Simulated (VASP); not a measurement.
## B2SbN: pressure against volume scale, fitted and tested on a withheld row

System: B2SbN, 1 Sb, 1 N and 2 B in the cell, space group P-4m2. It takes the structure of COD entry 9008833, BAs (space group 216 there), with some of its atoms replaced by other elements, volume scaled by an estimate. From the study “B2SbN: structure and properties in VASP”.

Method: optB86b-vdW; plane waves and PAW (Sb, N, B); invented cell (VASP 6.6.1). Settings shared by all rows: PAW datasets (Sb, N, B), PAW release PBE 64, 7×7×5 k-mesh, ENCUT 520 eV, ISMEAR 0, SIGMA 0.05 eV. The k-sampling is coarse for a metal, so the Fermi level, pressures and the shape of the cell carry errors. All values are for a static lattice at zero temperature.

Results; the value marked ? is withheld:

```csv
volume scale,pressure (GPa)
0.94,11.75
0.96,7.41
0.98,3.51
1,0.00
1.02,-3.16
1.04,-6.01
1.06,?
```

Fit the rows given and predict the pressure at volume scale = 1.06.

**Law.** The bulk modulus is B = −dP/d ln V, and it changes with volume, so the pressure is fitted as a parabola in u = ln(V/1). In symbols, P = c0 + c1 u + c2 u², with pressure in GPa.

**Fit.** Least squares on 6 rows gives c0 = -0.0091089, c1 = -167.134 and c2 = 367.478.

```csv
volume scale,u,computed,fit,computed − fit
0.94,-0.061875,11.75,11.739,0.011
0.96,-0.040822,7.41,7.426,-0.016
0.98,-0.020203,3.51,3.517,-0.007
1,0,0.00,-0.009,0.009
1.02,0.019803,-3.16,-3.175,0.015
1.04,0.039221,-6.01,-5.999,-0.011
```

At V = 1, where u = 0, the slope gives B = −dP/d ln V = 167 GPa. The fit crosses zero pressure at u = -5.5e-5, V = 0.9999.

Shape and fractional positions are held, so this modulus can lie above that of a cell free to relax.

**Prediction.** At volume scale = 1.06, u = 0.058269, so the law predicts -8.500 GPa. The computed value is -8.55 GPa, 0.050 below the prediction (0.6 % of it). The row lies beyond the fitted rows, so this is an extrapolation. The miss is 4.2 times the rms residual of the fit, 0.012.

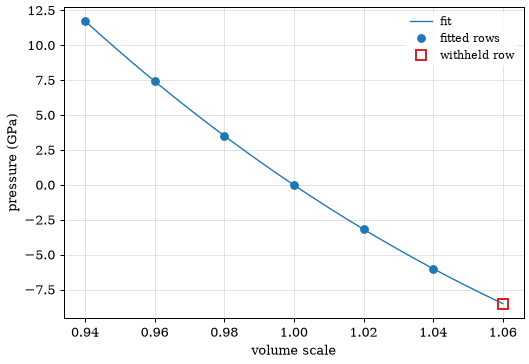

The rows, the fitted law and the withheld row.

Wall times in the study that this comes from, which may hold more runs than are used here (VASP, SCF, optB86b-vdW, B2SbN, 4 atoms, k-mesh 7×7×5, cutoff 520 eV): 7 runs, 28 to 34 s each, on 2 MPI ranks of Intel Xeon Platinum 8375C at 2.90GHz (Ice Lake), shared host.

[Lines on the potential files, build, host, timing and source positions are cut from VASP's logs without a mark.]

[Logs are printed without paths, hosts, clocks, repeated set-up lines and the standing remarks that a program may print on its own settings, such as how far it seeks lower states.]

[Hosts, paths, dates, database ids (printed as entryN), source tags and the programs' standing remarks are cut or masked in the printed files.]

[A measured line is paired with the nearest computed mode of its activity, which favours agreement.]

[In band tables of VASP the shares of atoms and orbitals are scaled to a sum of 1 inside the atoms' spheres.]
